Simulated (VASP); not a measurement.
# Geometry relaxation of W (part 1 of 2)

System: W (Fm-3m, 1 atom in the cell).
Method: Kohn-Sham DFT of a periodic cell, LDA, VASP PAW LDA potentials, recommended, no spin polarisation (VASP 6.6.1).

The structure derives from an entry of the Crystallography Open Database. It belongs to a series of runs on one base structure; here: pressure_gpa = 30.

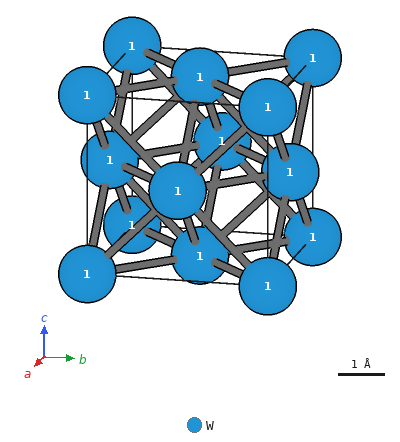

**Figure 1.** The starting structure (ball-and-stick view of the cell 4 times as large as that of the calculation, set on its symmetry axes, seen slightly off an axis; atoms are numbered from 1 in the order of the input).

**Summary**

| quantity | value |
| --- | --- |
| outcome | converged |
| space group (tolerance 0.01 Å) | Fm-3m (225) |
| electrons treated | 14 |
| free energy | −13.5141 eV |
| Fermi energy | 12.010 eV |
| gap on the k-point mesh | none (metallic) |
| pressure | 29.93 GPa |
| final volume | 14.58 Å³ |
| largest force (length of the vector) at the end | under 0.001 eV/Å |
| final cell | a = 2.742 Å, b = 2.742 Å, c = 2.742 Å, α = 60.00°, β = 60.00°, γ = 60.00° |
| hardware | 1 thread of Intel Xeon (Sapphire Rapids), 64 GiB of memory available, shared host |

**Notes**

Spin–orbit coupling is left out, which matters for W. The cell was relaxed to the target pressure of the input; what is minimised is then the enthalpy E + pV. The volume changed by more than 5 % on the plane waves of the start, so the result carries a basis error; a second relaxation from the end is advised.

**INCAR**
```
PREC = Accurate
ENCUT = 600
EDIFF = 1E-7
ISMEAR = -1
SIGMA = 0.05
LREAL = False
LASPH = True
NELM = 60
ALGO = Fast
ISIF = 3
LWAVE = False
LCHARG = False
GGA = CA
IBRION = 2
NSW = 40
EDIFFG = -0.01
PSTRESS = 300
```

**KPOINTS**
```
regular mesh
0
Gamma
  11 11 11
```

**POSCAR**
```
W
1.0
    0.0000000000      2.0300000000      2.0300000000
    2.0300000000      0.0000000000      2.0300000000
    2.0300000000      2.0300000000      0.0000000000
W
1
Direct
    0.0000000000      0.0000000000      0.0000000000
```

Command:
```bash
cat potpaw_LDA.64/W_sv/POTCAR > POTCAR
mpirun -np 1 vasp_std > vasp.out
```

**OSZICAR**
```
N       E                     dE             d eps       ncg     rms          rms(c)
DAV:   1     0.814659921214E+02    0.81466E+02   -0.86625E+03  1232   0.158E+03
DAV:   2    -0.124803403179E+02   -0.93946E+02   -0.91651E+02  1349   0.352E+02
DAV:   3    -0.142575259688E+02   -0.17772E+01   -0.17440E+01  1373   0.462E+01
DAV:   4    -0.142688132322E+02   -0.11287E-01   -0.11286E-01  1334   0.405E+00
DAV:   5    -0.142689122433E+02   -0.99011E-04   -0.99011E-04  1382   0.389E-01    0.185E+01
RMM:   6    -0.137073238055E+02    0.56159E+00   -0.63104E-01  1233   0.798E+00    0.722E+00
RMM:   7    -0.135772909955E+02    0.13003E+00   -0.41322E-01  1234   0.612E+00    0.755E-01
RMM:   8    -0.135729296090E+02    0.43614E-02   -0.16226E-02  1267   0.142E+00    0.208E-01
RMM:   9    -0.135730112822E+02   -0.81673E-04   -0.30523E-03  1276   0.666E-01    0.498E-02
RMM:  10    -0.135730430002E+02   -0.31718E-04   -0.35986E-04  1330   0.263E-01    0.115E-02
RMM:  11    -0.135730488249E+02   -0.58247E-05   -0.86560E-05  1274   0.129E-01    0.865E-03
RMM:  12    -0.135730509359E+02   -0.21110E-05   -0.22436E-05  1321   0.650E-02    0.580E-03
RMM:  13    -0.135730510966E+02   -0.16065E-06   -0.43384E-06  1185   0.283E-02    0.446E-03
RMM:  14    -0.135730510375E+02    0.59070E-07   -0.14061E-06  1166   0.166E-02    0.115E-03
RMM:  15    -0.135730510606E+02   -0.23120E-07   -0.34845E-07   908   0.803E-03
   1 F= -.10440279E+02 E0= -.10435937E+02  d E =-.104403E+02
       N       E                     dE             d eps       ncg     rms          rms(c)
DAV:   1    -0.725537465148E+02   -0.58981E+02   -0.12732E+03  1283   0.473E+02    0.241E+02
RMM:   2    -0.151574397352E+02    0.57396E+02   -0.70171E+01  1260   0.117E+02    0.522E+01
RMM:   3    -0.403492744087E+00    0.14754E+02   -0.25950E+01  1233   0.723E+01    0.407E+01
RMM:   4     0.189562796761E-01    0.42245E+00   -0.46097E+00  1262   0.318E+01    0.129E+00
RMM:   5    -0.439249160970E-01   -0.62881E-01   -0.78255E-01  1267   0.127E+01    0.456E-01
RMM:   6    -0.490488769381E-01   -0.51240E-02   -0.56898E-02  1258   0.325E+00    0.153E-01
RMM:   7    -0.503323056362E-01   -0.12834E-02   -0.89776E-03  1246   0.131E+00    0.167E-01
RMM:   8    -0.501922255396E-01    0.14008E-03   -0.16191E-03  1267   0.531E-01    0.104E-01
RMM:   9    -0.502123497497E-01   -0.20124E-04   -0.26385E-04  1321   0.192E-01    0.125E-02
RMM:  10    -0.502149934352E-01   -0.26437E-05   -0.32529E-05  1276   0.651E-02    0.735E-03
RMM:  11    -0.502154981830E-01   -0.50475E-06   -0.57338E-06  1033   0.222E-02    0.165E-03
RMM:  12    -0.502155824395E-01   -0.84256E-07   -0.78925E-07   788   0.726E-03
   2 F= 0.13664923E+01 E0= 0.13705215E+01  d E =0.118068E+02
       N       E                     dE             d eps       ncg     rms          rms(c)
DAV:   1    -0.657012883491E+02   -0.65651E+02   -0.17779E+03  1259   0.775E+02    0.462E+01
RMM:   2    -0.187263222930E+02    0.46975E+02   -0.10540E+02  1238   0.109E+02    0.654E+01
RMM:   3    -0.131650766701E+02    0.55612E+01   -0.24886E+01  1239   0.584E+01    0.263E+01
RMM:   4    -0.134423575437E+02   -0.27728E+00   -0.28678E+00  1246   0.224E+01    0.848E+00
RMM:   5    -0.135783459159E+02   -0.13599E+00   -0.37320E-01  1315   0.825E+00    0.263E-01
RMM:   6    -0.135850375531E+02   -0.66916E-02   -0.33089E-02  1266   0.261E+00    0.858E-01
RMM:   7    -0.135852088998E+02   -0.17135E-03   -0.69027E-03  1244   0.119E+00    0.201E-01
RMM:   8    -0.135853614467E+02   -0.15255E-03   -0.17287E-03  1279   0.541E-01    0.168E-01
RMM:   9    -0.135853905430E+02   -0.29096E-04   -0.33941E-04  1259   0.242E-01    0.124E-01
RMM:  10    -0.135853988300E+02   -0.82870E-05   -0.13654E-04  1273   0.156E-01    0.265E-02
RMM:  11    -0.135854026174E+02   -0.37874E-05   -0.37670E-05  1206   0.741E-02    0.155E-02
RMM:  12    -0.135854033071E+02   -0.68968E-06   -0.66280E-06   987   0.313E-02    0.161E-02
RMM:  13    -0.135854037521E+02   -0.44501E-06   -0.30185E-06  1114   0.204E-02    0.889E-03
RMM:  14    -0.135854035781E+02    0.17403E-06   -0.16986E-07   808   0.568E-03    0.222E-03
RMM:  15    -0.135854035089E+02    0.69121E-07   -0.68601E-08   759   0.365E-03
   3 F= -.10761676E+02 E0= -.10757172E+02  d E =-.321397E+00
       N       E                     dE             d eps       ncg     rms          rms(c)
DAV:   1    -0.135916573193E+02   -0.62537E-02   -0.89259E-01  1349   0.151E+01    0.270E+00
RMM:   2    -0.135595684445E+02    0.32089E-01   -0.42636E-02  1232   0.240E+00    0.640E-01
RMM:   3    -0.135540621998E+02    0.55062E-02   -0.19312E-02  1233   0.163E+00    0.494E-01
RMM:   4    -0.135542944455E+02   -0.23225E-03   -0.14854E-03  1311   0.530E-01    0.135E-01
RMM:   5    -0.135542802238E+02    0.14222E-04   -0.34353E-04  1244   0.249E-01    0.184E-02
RMM:   6    -0.135542856567E+02   -0.54329E-05   -0.57890E-05  1328   0.109E-01    0.149E-02
RMM:   7    -0.135542861462E+02   -0.48951E-06   -0.64231E-06  1246   0.376E-02    0.126E-02
RMM:   8    -0.135542869888E+02   -0.84260E-06   -0.31147E-06  1211   0.220E-02    0.569E-03
RMM:   9    -0.135542863188E+02    0.66999E-06   -0.13074E-06  1212   0.152E-02    0.300E-03
RMM:  10    -0.135542861055E+02    0.21333E-06   -0.32912E-07   976   0.763E-03    0.186E-03
RMM:  11    -0.135542860814E+02    0.24146E-07   -0.98678E-08   742   0.394E-03
   4 F= -.10777899E+02 E0= -.10773438E+02  d E =-.337620E+00
       N       E                     dE             d eps       ncg     rms          rms(c)
DAV:   1    -0.135502401136E+02    0.40460E-02   -0.89570E-01  1265   0.152E+01    0.276E+00
RMM:   2    -0.135182794422E+02    0.31961E-01   -0.42055E-02  1232   0.238E+00    0.656E-01
RMM:   3    -0.135127253815E+02    0.55541E-02   -0.18968E-02  1233   0.162E+00    0.498E-01
RMM:   4    -0.135129501902E+02   -0.22481E-03   -0.14829E-03  1313   0.532E-01    0.130E-01
RMM:   5    -0.135129414318E+02    0.87584E-05   -0.30707E-04  1244   0.237E-01    0.174E-02
RMM:   6    -0.135129461265E+02   -0.46947E-05   -0.49511E-05  1327   0.103E-01    0.137E-02
RMM:   7    -0.135129467185E+02   -0.59199E-06   -0.70340E-06  1247   0.387E-02    0.135E-02
RMM:   8    -0.135129474684E+02   -0.74986E-06   -0.26050E-06  1204   0.206E-02    0.541E-03
RMM:   9    -0.135129470181E+02    0.45029E-06   -0.64461E-07  1129   0.111E-02    0.253E-03
RMM:  10    -0.135129469291E+02    0.88982E-07   -0.10733E-07   751   0.491E-03
   5 F= -.10783300E+02 E0= -.10778914E+02  d E =-.343021E+00
       N       E                     dE             d eps       ncg     rms          rms(c)
DAV:   1    -0.135215522864E+02   -0.86053E-02   -0.24743E-02  1343   0.254E+00    0.453E-01
RMM:   2    -0.135206676422E+02    0.88464E-03   -0.11800E-03  1232   0.397E-01    0.110E-01
RMM:   3    -0.135205158941E+02    0.15175E-03   -0.52596E-04  1233   0.269E-01    0.807E-02
RMM:   4    -0.135205224086E+02   -0.65145E-05   -0.40786E-05  1312   0.883E-02    0.253E-02
RMM:   5    -0.135205220890E+02    0.31956E-06   -0.87870E-06  1246   0.398E-02    0.245E-03
RMM:   6    -0.135205222209E+02   -0.13190E-06   -0.13927E-06  1240   0.172E-02    0.232E-03
RMM:   7    -0.135205222413E+02   -0.20366E-07   -0.19517E-07   827   0.660E-03
   6 F= -.10783172E+02 E0= -.10778775E+02  d E =-.342893E+00
       N       E                     dE             d eps       ncg     rms          rms(c)
DAV:   1    -0.135198556911E+02    0.66653E-03   -0.21284E-04  1376   0.235E-01    0.438E-02
RMM:   2    -0.135198470695E+02    0.86216E-05   -0.11357E-05  1232   0.392E-02    0.104E-02
RMM:   3    -0.135198455769E+02    0.14926E-05   -0.51048E-06  1233   0.267E-02    0.821E-03
RMM:   4    -0.135198456354E+02   -0.58501E-07   -0.40321E-07  1138   0.878E-03
   7 F= -.10783197E+02 E0= -.10778800E+02  d E =-.242871E-04
       N       E                     dE             d eps       ncg     rms          rms(c)
DAV:   1    -0.135178772257E+02    0.19684E-02   -0.18280E-03  1280   0.690E-01    0.123E-01
RMM:   2    -0.135178119897E+02    0.65236E-04   -0.86616E-05  1232   0.108E-01    0.298E-02
RMM:   3    -0.135178007803E+02    0.11209E-04   -0.38822E-05  1233   0.731E-02    0.221E-02
RMM:   4    -0.135178012621E+02   -0.48183E-06   -0.30271E-06  1312   0.241E-02    0.673E-03
RMM:   5    -0.135178012392E+02    0.22927E-07   -0.64826E-07  1210   0.109E-02
   8 F= -.10783254E+02 E0= -.10778861E+02  d E =-.818519E-04
       N       E                     dE             d eps       ncg     rms          rms(c)
DAV:   1    -0.135177622514E+02    0.39011E-04   -0.76470E-07  1358   0.147E-02    0.163E-03
RMM:   2    -0.135177622361E+02    0.15365E-07   -0.34160E-08   645   0.237E-03
   9 F= -.10783255E+02 E0= -.10778862E+02  d E =-.885324E-06
       N       E                     dE             d eps       ncg     rms          rms(c)
DAV:   1    -0.135176453917E+02    0.11686E-03   -0.56779E-06  1283   0.387E-02    0.671E-03
RMM:   2    -0.135176451723E+02    0.21934E-06   -0.29197E-07   939   0.620E-03    0.149E-03
RMM:   3    -0.135176451380E+02    0.34307E-07   -0.11622E-07   695   0.394E-03
  10 F= -.10783258E+02 E0= -.10778865E+02  d E =-.345034E-05
       N       E                     dE             d eps       ncg     rms          rms(c)
DAV:   1    -0.135174117578E+02    0.23341E-03   -0.24024E-05  1265   0.793E-02    0.146E-02
RMM:   2    -0.135174108803E+02    0.87747E-06   -0.11658E-06  1225   0.125E-02    0.359E-03
RMM:   3    -0.135174107305E+02    0.14982E-06   -0.52886E-07  1120   0.853E-03    0.250E-03
RMM:   4    -0.135174107361E+02   -0.55843E-08   -0.39963E-08   679   0.273E-03
  11 F= -.10783263E+02 E0= -.10778870E+02  d E =-.836410E-05
       N       E                     dE             d eps       ncg     rms          rms(c)
DAV:   1    -0.135169450185E+02    0.46571E-03   -0.94215E-05  1277   0.157E-01    0.281E-02
RMM:   2    -0.135169416375E+02    0.33810E-05   -0.44874E-06  1232   0.245E-02    0.679E-03
RMM:   3    -0.135169410577E+02    0.57983E-06   -0.20129E-06  1224   0.166E-02    0.502E-03
RMM:   4    -0.135169410817E+02   -0.23997E-07   -0.16008E-07   757   0.549E-03
  12 F= -.10783272E+02 E0= -.10778880E+02  d E =-.172991E-04
       N       E                     dE             d eps       ncg     rms          rms(c)
DAV:   1    -0.135160141095E+02    0.92695E-03   -0.37801E-04  1271   0.314E-01    0.562E-02
RMM:   2    -0.135160005857E+02    0.13524E-04   -0.17951E-05  1232   0.490E-02    0.136E-02
RMM:   3    -0.135159982612E+02    0.23245E-05   -0.80503E-06  1233   0.333E-02    0.101E-02
RMM:   4    -0.135159983616E+02   -0.10043E-06   -0.62483E-07  1235   0.110E-02    0.308E-03
RMM:   5    -0.135159983577E+02    0.38449E-08   -0.13683E-07   768   0.501E-03
  13 F= -.10783286E+02 E0= -.10778896E+02  d E =-.315866E-04
       N       E                     dE             d eps       ncg     rms          rms(c)
DAV:   1    -0.135141624170E+02    0.18359E-02   -0.15364E-03  1277   0.632E-01    0.113E-01
RMM:   2    -0.135141082152E+02    0.54202E-04   -0.71958E-05  1232   0.981E-02    0.272E-02
RMM:   3    -0.135140988891E+02    0.93261E-05   -0.32250E-05  1233   0.666E-02    0.201E-02
RMM:   4    -0.135140992881E+02   -0.39905E-06   -0.25100E-06  1311   0.219E-02    0.614E-03
RMM:   5    -0.135140992702E+02    0.17913E-07   -0.53600E-07  1182   0.989E-03
  14 F= -.10783300E+02 E0= -.10778913E+02  d E =-.458517E-04
```

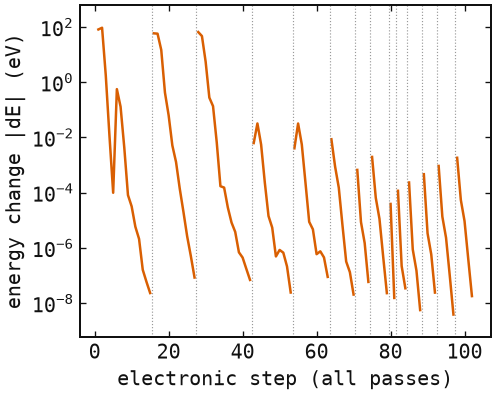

**Figure 2.** Convergence of the self-consistent field: energy change |dE| against the electronic step. Each stretch between dotted lines is the SCF of one geometry step of a relaxation. The 14 ionic steps take 2 to 15 electronic steps each. The density is held fixed in the first few steps, and dE rises again when its update begins.

**Parts of OUTCAR**
```
PREC = Accurate
   ENCUT = 600
   EDIFF = 1E-7
   ISMEAR = -1
   LREAL = False
   LASPH = True
   NELM = 60
   ISIF = 3
   GGA = CA
   IBRION = 2
   NSW = 40
   EDIFFG = -0.01
   PSTRESS = 300

 ion  position               nearest neighbor table
   1  0.000  0.000  0.000-

  LATTYP: Found a face centered cubic cell.
 ALAT       =     4.0600000000

  Lattice vectors:

 A1 = (   0.0000000000,   2.0300000000,   2.0300000000)
 A2 = (   2.0300000000,   0.0000000000,   2.0300000000)
 A3 = (   2.0300000000,   2.0300000000,   0.0000000000)

Analysis of symmetry for initial positions (statically):
=====================================================================
 Subroutine PRICEL returns:
 Original cell was already a primitive cell.

 Routine SETGRP: Setting up the symmetry group for a
 face centered cubic supercell.

 Subroutine GETGRP returns: Found 48 space group operations
 (whereof 48 operations were pure point group operations)
 out of a pool of 48 trial point group operations.

The static configuration has the point symmetry O_h .

Analysis of symmetry for dynamics (positions and initial velocities):
=====================================================================
 Subroutine PRICEL returns:
 Original cell was already a primitive cell.

 Routine SETGRP: Setting up the symmetry group for a
 face centered cubic supercell.

 Subroutine GETGRP returns: Found 48 space group operations
 (whereof 48 operations were pure point group operations)
 out of a pool of 48 trial point group operations.

The dynamic configuration has the point symmetry O_h .

 Subroutine INISYM returns: Found 48 space group operations
 (whereof 48 operations are pure point group operations),
 and found     1 'primitive' translations

----------------------------------------------------------------------------------------

                                     Primitive cell

  volume of cell :      16.7309

  direct lattice vectors                    reciprocal lattice vectors
     0.000000000  2.030000000  2.030000000    -0.246305419  0.246305419  0.246305419
     2.030000000  0.000000000  2.030000000     0.246305419 -0.246305419  0.246305419
     2.030000000  2.030000000  0.000000000     0.246305419  0.246305419 -0.246305419

  length of vectors
     2.870853532  2.870853532  2.870853532     0.426613499  0.426613499  0.426613499

  position of ions in fractional coordinates (direct lattice)
     0.000000000  0.000000000  0.000000000

  ion indices of the primitive-cell ions
   primitive index   ion index
                 1           1

----------------------------------------------------------------------------------------

 KPOINTS: regular mesh

Automatic generation of k-mesh.
 Grid dimensions read from file:
 generate k-points for:   11   11   11

 Generating k-lattice:

  Cartesian coordinates                     Fractional coordinates (reciprocal lattice)
    -0.022391402  0.022391402  0.022391402     0.090909091  0.000000000  0.000000000
     0.022391402 -0.022391402  0.022391402     0.000000000  0.090909091  0.000000000
     0.022391402  0.022391402 -0.022391402     0.000000000  0.000000000  0.090909091

  Length of vectors
     0.038783045  0.038783045  0.038783045

  Shift w.r.t. Gamma in fractional coordinates (k-lattice)
     0.000000000  0.000000000  0.000000000

 Subroutine IBZKPT returns following result:
 ===========================================

 Found     56 irreducible k-points:

 Following reciprocal coordinates:
            Coordinates               Weight
  0.000000  0.000000  0.000000      1.000000
  0.090909  0.000000  0.000000      8.000000
  0.181818  0.000000  0.000000      8.000000
  0.272727  0.000000  0.000000      8.000000
  0.363636  0.000000  0.000000      8.000000
  0.454545  0.000000  0.000000      8.000000
  0.090909  0.090909  0.000000      6.000000
  0.181818  0.090909  0.000000     24.000000
  0.272727  0.090909  0.000000     24.000000
  0.363636  0.090909  0.000000     24.000000
  0.454545  0.090909  0.000000     24.000000
 -0.454545  0.090909  0.000000     24.000000
 -0.363636  0.090909  0.000000     24.000000
 -0.272727  0.090909  0.000000     24.000000
 -0.181818  0.090909  0.000000     24.000000
 -0.090909  0.090909  0.000000     12.000000
  0.181818  0.181818  0.000000      6.000000
  0.272727  0.181818  0.000000     24.000000
  0.363636  0.181818  0.000000     24.000000
  0.454545  0.181818  0.000000     24.000000
 -0.454545  0.181818  0.000000     24.000000
 -0.363636  0.181818  0.000000     24.000000
 -0.272727  0.181818  0.000000     24.000000
 -0.181818  0.181818  0.000000     12.000000
 [... further k-points ...]
   k-points           NKPTS =     56   k-points in BZ     NKDIM =     56   number of bands    NBANDS=     11
   number of dos      NEDOS =    301   number of ions     NIONS =      1
   total plane-waves  NPLWV =  13824
   dimension x,y,z NGX =    24 NGY =   24 NGZ =   24
   dimension x,y,z NGXF=    48 NGYF=   48 NGZF=   48
   ions per type =               1
   NGX,Y,Z   is equivalent  to a cutoff of  13.90, 13.90, 13.90 a.u.
   NGXF,Y,Z  is equivalent  to a cutoff of  27.80, 27.80, 27.80 a.u.
 SYSTEM =  unknown system
   PREC   = accura    normal or accurate (medium, high low for compatibility)
   ISTART =      0    job   : 0-new  1-cont  2-samecut
   ICHARG =      2    charge: 1-file 2-atom 10-const
   ISPIN  =      1    spin polarized calculation?
   LNONCOLLINEAR =      F non collinear calculations
   LSORBIT =      F    spin-orbit coupling
   LASPH  =      T    aspherical Exc in radial PAW
   ENCUT  =  600.0 eV  44.10 Ry    6.64 a.u.   5.73  5.73  5.73*2*pi/ulx,y,z
   NELM   =     60;   NELMIN=  2; NELMDL= -5     # of ELM steps
   EDIFF  = 0.1E-06   stopping-criterion for ELM
   LREAL  =      F    real-space projection
   EDIFFG = -.1E-01   stopping-criterion for IOM
   NSW    =     40    number of steps for IOM
   IBRION =      2    ionic relax: 0-MD 1-quasi-New 2-CG
   NFREE  =      1    steps in history (QN), initial steepest desc. (CG)
   ISIF   =      3    stress and relaxation
   ISYM   =      2    0-nonsym 1-usesym 2-fastsym
   POTIM  = 0.5000    time-step for ionic-motion
   TEBEG  =    0.0;   TEEND  =   0.0 temperature during run
   PSTRESS=  300.0 pullay stress
   NELECT =      14.0000    total number of electrons
   NUPDOWN=      -1.0000    fix difference up-down
   EMIN   =  10.00;   EMAX   =-10.00  energy-range for DOS
   EFERMI =   0.00;   METHOD = LEGACY
   ISMEAR =    -1;   SIGMA  =   0.05  broadening in eV -4-tet -1-fermi 0-gaus
   EFERMI_NEDOS =   21; number of points for ismear=-14 and -15
   IALGO  =     68    algorithm
   IMIX   =      4    mixing-type and parameters
     AMIX     =   0.40;   BMIX     =  1.00
     AMIX_MAG =   1.60;   BMIX_MAG =  1.00
  volume/ion in A,a.u.               =      16.73       112.91
  Fermi-wavevector in a.u.,A,eV,Ry     =   1.542688  2.915258 32.380324  2.379887
  Thomas-Fermi vector in A             =   2.648457
   LORBIT       =      0    0 simple, 1 ext, 2 COOP (PROOUT), +10 PAW based schemes
   GGA     = CA    functional components
   LHFCALC =     F    Hartree Fock is set to
   AEXX    =    0.0000 exact exchange contribution
   IVDW    =     0    specifies the selected vdW correction
```
